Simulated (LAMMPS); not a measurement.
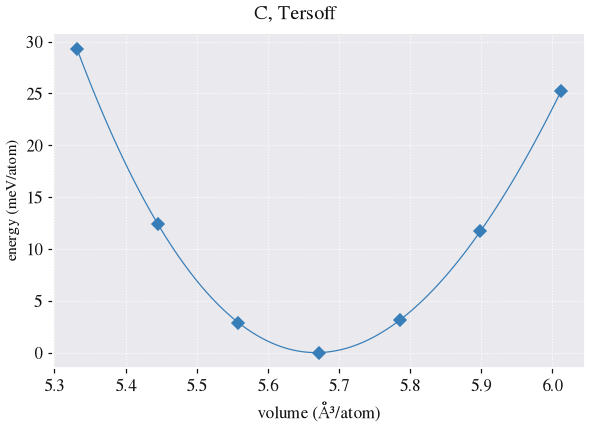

The plot gives the computed energy against volume for C, space group Fd-3m (No. 227).

Starting cell:
```
CELL_PARAMETERS angstrom
0.00000 1.78337 1.78337
1.78337 0.00000 1.78337
1.78337 1.78337 0.00000
ATOMIC_POSITIONS crystal
C 0.75000 0.75000 0.75000
C 0.50000 0.50000 0.50000
```

Computed with LAMMPS 22 Jul 2025 update 4: interatomic potential or force field; energies at scaled volumes of the given cell, shape and fractions fixed unless a setting frees them, counted from the fit's minimum, third-order Birch-Murnaghan fit.

- method: Tersoff
- potentials: SiC.tersoff

From this curve and the settings, what does the calculation give for the pressure at the same points?

The pressure falls from 29.31 GPa at volume 5.3315 Å³/atom to −22.36 GPa at 6.0122 Å³/atom, and changes sign near 5.67 Å³/atom.

```json
{"volume (Å³/atom)": "5.3315", "pressure (GPa)": "29.31"}
{"volume (Å³/atom)": "5.4450", "pressure (GPa)": "18.44"}
{"volume (Å³/atom)": "5.5584", "pressure (GPa)": "8.60"}
{"volume (Å³/atom)": "5.6718", "pressure (GPa)": "-0.32"}
{"volume (Å³/atom)": "5.7853", "pressure (GPa)": "-8.41"}
{"volume (Å³/atom)": "5.8987", "pressure (GPa)": "-15.73"}
{"volume (Å³/atom)": "6.0122", "pressure (GPa)": "-22.36"}
```

Time and hardware: the LAMMPS run behind this took 0.09 s of wall time on one thread of Arm Neoverse V1. Launch command: `lmp -in in.lammps -log none -nocite`. The host was shared, so the time is rough.
